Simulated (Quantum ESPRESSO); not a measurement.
# Neighbours in Rb, shell by shell

Rb, cubic, space group Im3̄m (No. 229), a = 5.432 Å. The picture shows the structure after relaxing cell and atoms with PBEsol with D3(BJ) dispersion in Quantum ESPRESSO.

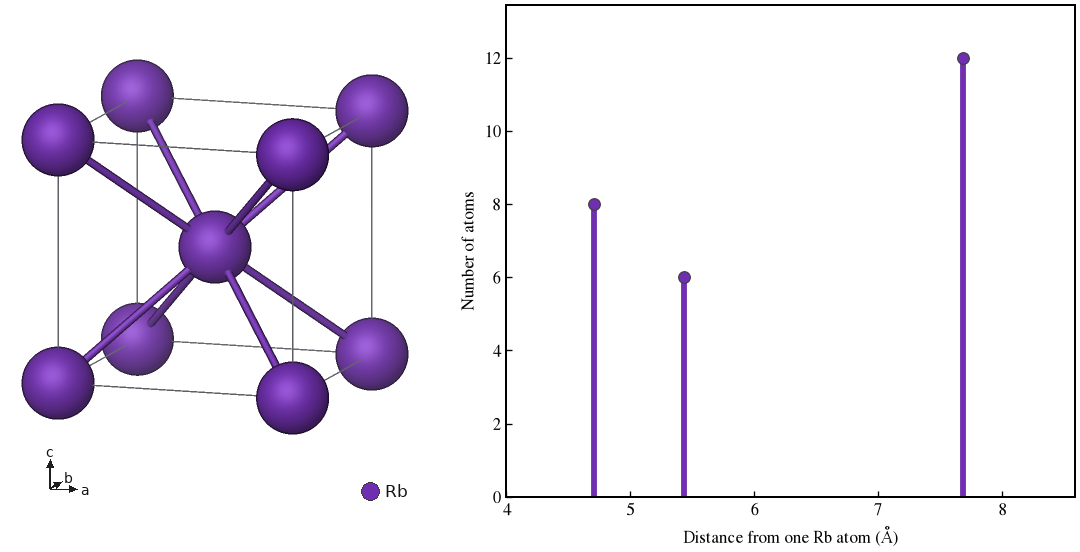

Counting outward from one Rb, the atoms come in shells: 8 Rb at 4.70 Å, 6 Rb at 5.43 Å and 12 Rb at 7.68 Å. Eight nearest neighbours with six more only 15 % farther out mark a body-centred cubic lattice. A pair distribution function has its peaks at these distances, each broadened by the atoms' motion.

```
distance (Å)  element  atoms
       4.704       Rb      8
       5.432       Rb      6
       7.681       Rb     12
```

Measured cost: 28 s on 8 MPI ranks of Intel Xeon at 2.80GHz (Skylake/Cascade Lake), shared host (Quantum ESPRESSO's pw.x, cell relaxation, PBEsol+D3(BJ), Rb, 1 atom, k-mesh 8×8×8, cutoff 612.3 eV).

[This study's Quantum ESPRESSO runs used version 7.5.]
